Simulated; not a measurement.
**Single-point calculation, with input and output: C2H6GeO2**

System: C2H6GeO2.
Method: RKS PBE-d3bjatm/def2-mTZVPP.

The geometry comes from this level: PBE0-D4/def2-SVP. Figures and captions count atoms from 1; the log counts them from 0 in places.

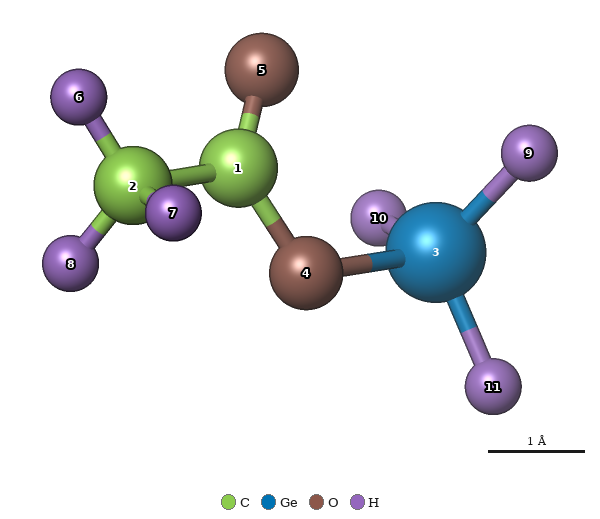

Figure 1. The structure as given in the input (ball-and-stick view, seen at a tilt; atoms are numbered from 1 in the order of the input). Sticks mark near contacts. Bond lengths as drawn: C–C 1.50 Å, C–H 1.10 Å, C–O 1.21 to 1.33 Å, Ge–H 1.53 Å and Ge–O 1.84 Å.

**Summary**

- outcome: converged
- total energy: −62771.6138 eV
- mean-field energy: −62771.4080 eV
- dispersion energy: −0.2058 eV
- SCF solution under orbital rotations: stable
- largest force (length of the vector): 1.333 eV/Å
- dipole moment: 1.51 D
- hardware: 4 threads of Arm Neoverse V2, 23 GiB of memory available, shared host
- wall time: 1.5 s (CPU time 5.5 s)
- peak memory: 0.19 GiB

**The input**
```yaml
crystal:
  periodic: [false, false, false]
  atoms:
    - {symbol: C, position_ang: [0.225550, 0.417703, 0.453504]}
    - {symbol: C, position_ang: [0.191298, 0.385389, 1.952566]}
    - {symbol: Ge, position_ang: [-0.316157, -0.606829, -1.945701]}
    - {symbol: O, position_ang: [-0.357521, -0.637039, -0.106252]}
    - {symbol: O, position_ang: [0.726513, 1.297859, -0.208458]}
    - {symbol: H, position_ang: [0.657565, 1.289815, 2.357796]}
    - {symbol: H, position_ang: [0.721941, -0.507942, 2.313526]}
    - {symbol: H, position_ang: [-0.849530, 0.303724, 2.297822]}
    - {symbol: H, position_ang: [1.141847, -0.639694, -2.411265]}
    - {symbol: H, position_ang: [-1.093541, 0.615077, -2.441910]}
    - {symbol: H, position_ang: [-1.047984, -1.918074, -2.261628]}
basis:
  gaussian: {orbitals: def2-mTZVPP}
hamiltonian: {xc: {name: PBE}, dispersion: d3bjatm}
scf: {omitted_lower_state_checks: [starts]}
output: {forces: true}
```

Launch command:
```bash
dft run in.yaml --threads 4 --pin off --events-out ev --progress --plain --max-ram 4787MiB
```

**What the program printed**
```
Functional definition: PBE
  name "PBE"
  cite "Perdew, Burke & Ernzerhof, Phys. Rev. Lett. 77, 3865 (1996) doi:10.1103/PhysRevLett.77.3865"
  parent pbe
  parameter kappa = 0.804
  parameter beta = 0.06672455060314922
  exchange = pbe_x(kappa = kappa, mu = beta*pi^2/3)
  correlation = pbe_c(beta = beta)
these checks for a lower state are left out or cut short: starts
1361 factors; their error is unknown
mean field evaluation 1: about -62760.5798 eV, gradient 7.9e1 eV
mean field evaluation 2: about -62705.2639 eV, gradient 1.7e2 eV
mean field evaluation 4: about -62770.2151 eV, gradient 2.7e1 eV
mean field evaluation 8: about -62771.4321 eV, gradient 2.7e-1 eV
mean field evaluation 16: about -62771.4080 eV, gradient 2.5e-4 eV
mean field -62771.40795470 eV, -2306.8066943467 hartree, gradient 3.6e-5 eV, S^2 0.000000; 0 other end points of the search recorded, 0 dependent functions left out
the calculation of the forces begins
reference -62771.40799275 eV, -2306.8066957449 hartree; 33, 33 occupied and 119, 119 virtual orbitals, 1361 factors
Total energy: -62771.61383881 eV, -2306.8142604481 hartree
Atom 0 at     0.225550     0.417703     0.453504 Å, force    -0.110187    -0.189313     0.579097 eV/Å
Atom 1 at     0.191298     0.385389     1.952566 Å, force    -0.030738    -0.048337     0.236049 eV/Å
Atom 2 at    -0.316157    -0.606829    -1.945701 Å, force     0.039028     0.058613    -0.418098 eV/Å
Atom 3 at    -0.357521    -0.637039    -0.106252 Å, force    -0.471992    -0.835263     0.241545 eV/Å
Atom 4 at     0.726513     1.297859    -0.208458 Å, force     0.580111     1.023790    -0.625657 eV/Å
Atom 5 at     0.657565     1.289815     2.357796 Å, force    -0.007706    -0.011007     0.008884 eV/Å
Atom 6 at     0.721941    -0.507942     2.313526 Å, force     0.000896     0.008884     0.028120 eV/Å
Atom 7 at    -0.849530     0.303724     2.297822 Å, force     0.008230     0.009154     0.034515 eV/Å
Atom 8 at     1.141847    -0.639694    -2.411265 Å, force     0.103791    -0.000709    -0.044243 eV/Å
Atom 9 at    -1.093541     0.615077    -2.441910 Å, force    -0.053825     0.087335    -0.045543 eV/Å
Atom 10 at    -1.047984    -1.918074    -2.261628 Å, force    -0.057608    -0.103147     0.005331 eV/Å
Dipole moment:    -0.151354    -0.272623     0.044259 e Å
Checks for a lower state left out: starts
```

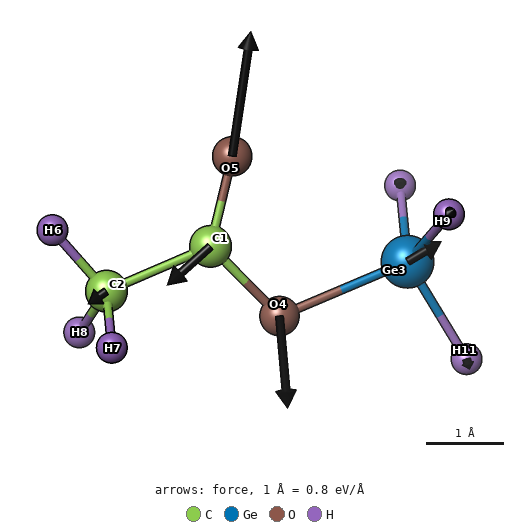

Figure 2. Forces on the atoms as black arrows (ball-and-stick view, seen at a tilt; atoms are numbered from 1 in the order of the input); the smallest are left out. The largest act on O5 (1.33 eV/Å); O4 (0.99 eV/Å); C1 (0.62 eV/Å); Ge3 (0.42 eV/Å). The geometry is not a stationary point of this energy.

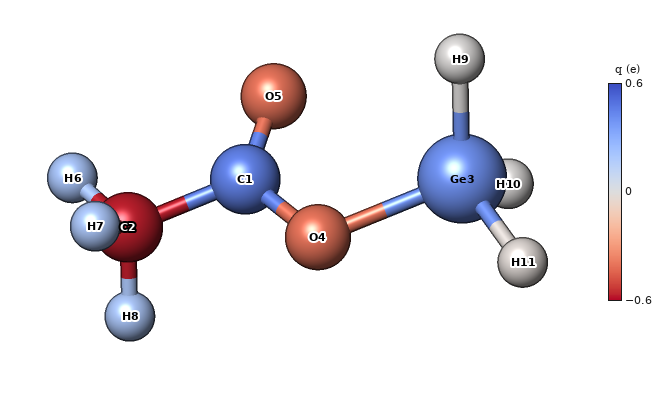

Figure 3. Mulliken charges, as the colour of each atom (ball-and-stick view, seen at a tilt; atoms are numbered from 1 in the order of the input; Mulliken charges depend strongly on the basis). By element: C −0.57 to +0.44, Ge +0.40, O −0.40 and H −0.02 to +0.20 e.
